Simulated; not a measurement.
# SnS2 (P-3m1): the host for defect calculations

Aim: the runs on the perfect crystal SnS2 (P-3m1) that a defect calculation needs first.

Calculated with an electronic-structure code; plane-wave PAW DFT, PBEsol; relaxation of the host's cell and atoms, in the first sound run; inputs show where later runs differ.

### 1. Set-up

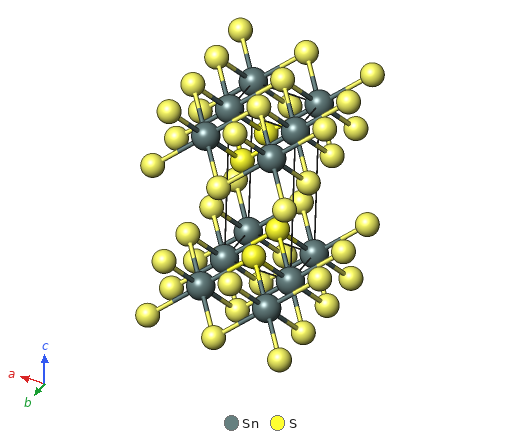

Start, viewed from a free direction; tin teal, sulfur yellow. 1×2×1 cells are drawn. Some periodic images of atoms are drawn too.

### 2. Host cell relaxation

Cell and atoms are relaxed together, until forces and stress fall under their thresholds.

Input file cell/input.yaml:

```yaml
crystal:
  lattice:
    - [3.6743056, 0.0, 0.0]
    - [-1.8371528, 3.182042, 0.0]
    - [0.0, 0.0, 6.2288318]
  atoms:
    - { symbol: Sn, position: [0.0, 0.0, 0.0] }
    - { symbol: S, position: [0.33333333, 0.66666667, 0.23465347] }
    - { symbol: S, position: [0.66666667, 0.33333333, 0.76534653] }
basis:
  ecutwfc: 420
  xc_grid: 2
hamiltonian:
  xc: pbesol
kpoints:
  mp_grid: { grid: [9, 9, 5] }
scf:
  occupations: { method: fixed }
  max_iter: 100
relax:
  f_tol: 0.005
  max_steps: 60
  cell: {}
output:
  forces: true
  stress: true
checkpoint:
  write: "../cell.run"
  compress: false
  write_wavefunctions: false
  write_every: 100000
```

On the command line:

```
dft run input.yaml --threads 4 --pin off --max-ram 9420MiB --backend cpu --events-out ev --progress --plain --runs-dir out
```

Numbers of over 12 decimals in the logs are rounded to 6 here.

What it wrote:

```text
[... repeated set-up lines and file paths are left out, and long positions are rounded to six places ...]
Engine: dft, aarch64-unknown-linux-gnu
Pseudopotentials: kind: paw
Pseudopotential: Sn, paw, valence charge 14, recommended cutoff 420 eV (normal), Sn.paw
Pseudopotential: S, paw, valence charge 6, recommended cutoff 420 eV (normal), S.paw
Functional definition: PBEsol
  exchange = pbesol_x
  correlation = pbesol_c
Crystal: 3 atoms, lattice volume = 72.826 Å³
Basis set: ecut = 420 eV, 1425 PW (Γ), exchange–correlation on 50×50×90 points (8 copies of the dense FFT grid, shifted against one another)
Bands: 17, of which v1, the nominal top of the filled ones, is band 13 counted from 1 (12 counted from 0)
Symmetry: 12 space group operations
Space group: P-3m1 (ITA 164), of the structure as read, at distance tolerance 4.2e-5 Å
k-points: 50 of 405
Non-local potential: Sn, projectors of the file, l = 0: 2, l = 1: 2, l = 2: 2, l = 3: 2
Non-local potential: S, projectors of the file, l = 0: 2, l = 1: 2, l = 2: 2
PAW form: soft (Blöchl's): semilocal exchange-correlation on the pseudo side does not see the compensation charge
PAW frozen core: Sn, regenerated for the run's functional, and the local potential with it (the file was generated under x = pbe(κ = 0.804, μ = 0.219515), c = pbe(β = 0.066725))
PAW frozen core: S, regenerated for the run's functional, and the local potential with it (the file was generated under x = pbe(κ = 0.804, μ = 0.219515), c = pbe(β = 0.066725))
PAW one-centre angular grid: Sn, 590 points (default); XC on 64 Gauss nodes
PAW one-centre angular grid: S, 110 points (default); XC on 64 Gauss nodes
Initial density: superposition of atomic densities (neutral atoms: chi_scale 0, normalization atom), corrected by the library's trained network
Initial wavefunctions: pseudopotential atomic-orbital guess
Functional: x = pbesol(κ = 0.804, μ = 0.123457), c = pbesol(β = 0.046)
SCF iter   1: F=—  HF=-7720.835491 eV  |F-HF|=—  |Δ(HF+E_count)|=         —  Δρ=4.51e-3  dr2=2.23e-2  ethr=1.77e-3  ⟨swp⟩=5.0  Hψ=3991  notcnv=0  defer=94
preconditioner: auto → Resta (q_TF=auto, 2.298 Å⁻¹)  ε∞=2.9  [insulator: Δε(μ)=1.491 eV  Ē_g=15.924 eV  n_scr=22 (ndim 8)  ℏωp=22.2 eV  f_vac=0.061  ε∞_Penn≈2.9]
SCF iter   2: F=—  HF=-7720.828356 eV  |F-HF|=—  |Δ(HF+E_count)|=   7.14e-3  Δρ=1.68e-3  dr2=2.30e-3  ethr=8.56e-5  ⟨swp⟩=2.9  Hψ=1696  notcnv=0  defer=97
SCF iter   3: F=—  HF=-7720.827864 eV  |F-HF|=—  |Δ(HF+E_count)|=   4.91e-4  Δρ=4.53e-4  dr2=1.32e-4  ethr=8.83e-6  ⟨swp⟩=2.0  Hψ=1603  notcnv=0  defer=97
SCF iter   4: F=—  HF=-7720.827899 eV  |F-HF|=—  |Δ(HF+E_count)|=   3.50e-5  Δρ=1.76e-4  dr2=2.27e-5  ethr=5.09e-7  ⟨swp⟩=2.2  Hψ=1512  notcnv=0  defer=97
SCF iter   5: F=—  HF=-7720.827901 eV  |F-HF|=—  |Δ(HF+E_count)|=   1.52e-6  Δρ=2.80e-5  dr2=5.90e-7  ethr=8.74e-8  ⟨swp⟩=2.0  Hψ=1123  notcnv=0  defer=1
SCF iter   6: F=-7720.827902 eV  HF=-7720.827902 eV  |F-HF|=6.56e-8  |Δ(HF+E_count)|=   1.33e-6  Δρ=5.79e-6  dr2=3.63e-8  ethr=3.85e-10  ⟨swp⟩=5.0  Hψ=3377  notcnv=0
SCF 1 converged in 6 iterations: F = -7720.827902 eV  dr2 = 3.63e-8
  greatest PAW one-centre occupation: 0.994 electrons in one spin orbital (limit 2), on the Sn atom at site 0 (counted from 0), in its partial waves of l = 2
relax step   1: F+E_penalty+E_count = -7720.82790205 eV  Δ(F+E_penalty+E_count) = +0.000e0 eV  max|allowed force component| = 5.113e-2 eV/Å  Δτ_max = 0.0000 Å  P = -0.563 GPa  Ω = 72.826 Å³  (6 SCF iters, dr2 threshold 1.00e-7 eV, accepted)
[... the SCF cycles and remarks between the steps are left out from here to the last step ...]
relax step   2: F+E_penalty+E_count = -7720.82193570 eV  Δ(F+E_penalty+E_count) = +5.966e-3 eV  max|allowed force component| = 2.337e-1 eV/Å  Δτ_max = 0.0551 Å  P = -0.029 GPa  Ω = 70.094 Å³  energy of the carried Pulay correction = +7.006e-4 eV  (6 SCF iters, dr2 threshold 3.00e-7 eV, rejected (line search))
relax step   3: F+E_penalty+E_count = -7720.83240027 eV  Δ(F+E_penalty+E_count) = -4.498e-3 eV  max|allowed force component| = 2.466e-2 eV/Å  Δτ_max = 0.0222 Å  P = +0.092 GPa  Ω = 71.262 Å³  energy of the carried Pulay correction = +3.978e-4 eV  (9 SCF iters, accepted)
relax step   4: F+E_penalty+E_count = -7720.83279748 eV  Δ(F+E_penalty+E_count) = -3.972e-4 eV  max|allowed force component| = 4.744e-3 eV/Å  Δτ_max = 0.0086 Å  P = -0.022 GPa  Ω = 70.989 Å³  energy of the carried Pulay correction = +4.682e-4 eV  (5 SCF iters, dr2 threshold 4.64e-8 eV, accepted)
relax step   5: F+E_penalty+E_count = -7720.83329467 eV  Δ(F+E_penalty+E_count) = -4.972e-4 eV  max|allowed force component| = 1.899e-2 eV/Å  Δτ_max = 0.0143 Å  P = -0.066 GPa  Ω = 70.399 Å³  energy of the carried Pulay correction = +6.211e-4 eV  (5 SCF iters, dr2 threshold 6.24e-8 eV, accepted)
relax step   6: F+E_penalty+E_count = -7720.83342983 eV  Δ(F+E_penalty+E_count) = -1.352e-4 eV  max|allowed force component| = 1.628e-4 eV/Å  Δτ_max = 0.0028 Å  P = -0.002 GPa  Ω = 70.210 Å³  energy of the carried Pulay correction = +6.703e-4 eV  (4 SCF iters, dr2 threshold 7.28e-8 eV, accepted)
Initial wavefunctions: pseudopotential atomic-orbital guess (no wavefunctions were taken with the density)
iter 1 solved again at ethr=3.44e-7 eV; its pass at ethr=3.10e-3 eV (dr2=8.95e-5 eV) is discarded
SCF iter   1: F=—  HF=-7720.832791 eV  |F-HF|=—  |Δ(HF+E_count)|=         —  Δρ=3.44e-5  dr2=1.10e-7  ethr=3.44e-7  ⟨swp⟩=3.3  Hψ=6402  notcnv=0  defer=97
SCF iter   2: F=—  HF=-7720.832810 eV  |F-HF|=—  |Δ(HF+E_count)|=   1.95e-5  Δρ=1.75e-5  dr2=3.11e-8  ethr=4.22e-10  ⟨swp⟩=2.1  Hψ=1508  notcnv=0  defer=94
SCF iter   3: F=—  HF=-7720.832810 eV  |F-HF|=—  |Δ(HF+E_count)|=   8.31e-8  Δρ=2.57e-6  dr2=1.80e-9  ethr=1.20e-10  ⟨swp⟩=2.2  Hψ=1411  notcnv=0  defer=94
SCF iter   4: F=—  HF=-7720.832810 eV  |F-HF|=—  |Δ(HF+E_count)|=   1.86e-9  Δρ=3.54e-7  dr2=1.48e-10  ethr=6.91e-12  ⟨swp⟩=2.0  Hψ=1147  notcnv=0  defer=94
SCF iter   5: F=-7720.832810 eV  HF=-7720.832810 eV  |F-HF|=3.73e-11  |Δ(HF+E_count)|=  9.37e-11  Δρ=1.29e-7  dr2=1.97e-11  ethr=1.00e-12  ⟨swp⟩=6.7  Hψ=4010  notcnv=0
SCF 7 converged in 5 iterations: F = -7720.832810 eV  dr2 = 1.97e-11
relax step   7: F+E_penalty+E_count = -7720.83281020 eV  Δ(F+E_penalty+E_count) = +6.196e-4 eV  max|allowed force component| = 5.909e-4 eV/Å  Δτ_max = 0.0000 Å  P = -0.005 GPa  Ω = 70.210 Å³  stress off target by 1.86e-2 GPa  SCF on the basis re-selected at this cell (its energy is not comparable with the rows above)  (5 SCF iters)
basis re-selected at this cell: Δ(F+E_penalty+E_count) = +6.196e-4 eV, ΔP = -0.002 GPa vs the last step (what re-selecting the basis moved, of the pressure what is left beyond the Pulay correction that the steps carried, after the strain that the cell walked [...]
SCF converged after 5 iterations
Free energy (F): -7720.832810 eV
Harris-Foulkes:  -7720.832810 eV  (|F-HF|=3.73e-11)
Internal energy: -7720.832810 eV  (E = F + TS)
E sigma→0 (E₀):  -7720.832810 eV
Fermi energy:    5.885813 eV
--- Per-component energies (eV) ---
  E_band       = -131.506544
  E_kinetic    = 400.448388
  E_local      = -1690.800879  (includes V_loc(G=0)·N_el)
  E_nonlocal   = 29.115391
  E_hartree    = 886.605967
  E_xc         = -569.329831
  E_vxc        = -269.340411  (∫ρ·V_xc dr)
  E_paw        = -5239.555939  (= ΣΔE_a)
  E_vpaw       = -374.140832  (= ΣTr[D̂ρ^β])
  E_aug_tail   = 0.000003  (compensation charges beyond the density's cutoff)
  E_ewald      = -1537.724649
  E_core_change = 0.408738  (= ΣΔE_core)
  E_smearing   = -0.000000  (= −TS)
  E_closure    = 0.000000  (closes the sum)
  Σ components = -7720.832810   (vs F -7720.832810, Δ=0.00e0)
--- Forces (eV/Å), atoms counted from 1 ---
  atom   1  Sn    -0.00000000     0.00000000     0.00000000
  atom   2  S      0.00000000    -0.00000000     0.00059088
  atom   3  S      0.00000000     0.00000000    -0.00059088
  max |Σ_I F_I| component: 3.70e-17 eV/Å
--- Stress (GPa, compression-positive) ---
        0.002425       0.000000       0.000000
        0.000000       0.002425      -0.000000
        0.000000      -0.000000      -0.018637
  P = ⅓ Tr σ = -0.0046 GPa (-0.046 kbar)
--- Relaxed structure (6 steps of the walk, 5 accepted, 1 SCFs on fresh bases) ---
  F+E_penalty+E_count = -7720.83281020 eV   max|allowed force component| = 5.909e-4 eV/Å   (the final SCF, on the basis selected at the relaxed cell)
  cell:  # Å, volume = 70.2104 Å³
    - [3.650732, 0.0, 0.0]
    - [-1.825366, 3.161626, 0]
    - [0.0, 0, 6.082900]
  atoms:
    - { symbol: Sn, position: [0, 0, 1.8566600519183568e-19] }
    - { symbol: S, position: [0.333333, 0.666667, 0.242333] }
    - { symbol: S, position: [0.666667, 0.333333, 0.757667] }
```

Wall time 6.6 s (4 threads of Arm Neoverse V1, shared host); peak memory 0.4 GiB; 23 s of CPU time.

Step by step:

```
step  energy less that of the first step (eV)  largest force component (eV/Å)  pressure (GPa)  volume (Å³)
   1                                   0.0000                          0.0511           -0.56        72.83
   2                                   0.0060                          0.2337           -0.03        70.09
   3                                  -0.0045                          0.0247            0.09        71.26
   4                                  -0.0049                          0.0047           -0.02        70.99
   5                                  -0.0054                          0.0190           -0.07        70.40
   6                                  -0.0055                          0.0002            0.00        70.21
  7*                                  -0.0049                          0.0006            0.00        70.21
```

Relaxation steps marked * repeat the geometry before them on a plane-wave basis chosen anew for their cell, so energy and pressure can jump there. Relaxation step 2 was tried and not accepted.

Forces are held to the 12 operations that the run works with; a distortion that breaks them can't arise in this run.

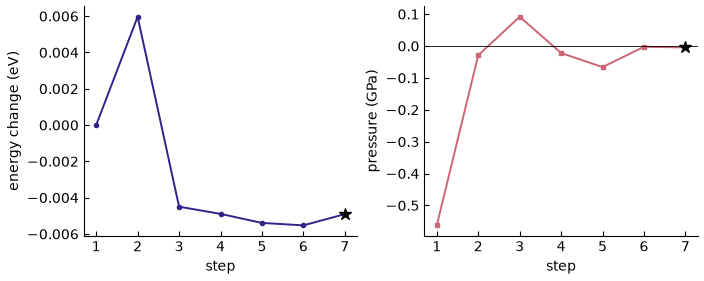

Energy and pressure along the relaxation. Stars mark steps on a basis chosen anew.

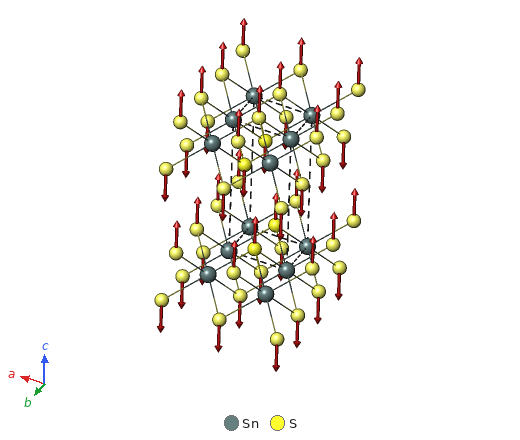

Displacements in the relaxation, exaggerated, measured against the changing cell; the longest in the cell stands for 0.05 Å. 1×2×1 cells are drawn. Some periodic images of atoms are drawn too.

```
conventional cell, symmetrised  before  after  change
                         a (Å)   3.674  3.651  -0.6 %
                         b (Å)   3.674  3.651  -0.6 %
                         c (Å)   6.229  6.083  -2.3 %
              volume (Å³/atom)   24.28  23.40  -3.6 %
```

The atoms that moved most (Å, as changes of fractional coordinates times the final cell):

```
atom     dx     dy      dz  length
  S3  0.000  0.000  -0.047   0.047
  S2  0.000  0.000   0.047   0.047
```

Final coordinates:

```xyz
3
Lattice="3.6507 0.0000 0.0000 -1.8254 3.1616 0.0000 0.0000 0.0000 6.0829" Properties=species:S:1:pos:R:3 pbc="T T T"
Sn    0.0000    0.0000    0.0000
S     0.0000    2.1078    1.4741
S     1.8254    1.0539    4.6088
```

This step gave:

```yaml
pressure: -0.004596 GPa
```

The relaxation ends with a largest force component of 5.9e-4 eV/Å and a pressure of 0.00 GPa.

(Part 1 of 3 ends here.)

[Logs are printed without paths, hosts, clocks, repeated set-up lines and the standing remarks that a program may print on its own settings, such as how far it seeks lower states.]

[Hosts, paths, dates, database ids (printed as entryN), source tags and the programs' standing remarks are cut or masked in the printed files.]

[Runs of the host that timed out are not shown.]

[For some hosts the program warned that the k-mesh of the response run may be too coarse for force constants and the static dielectric constant; such warnings are not always shown.]
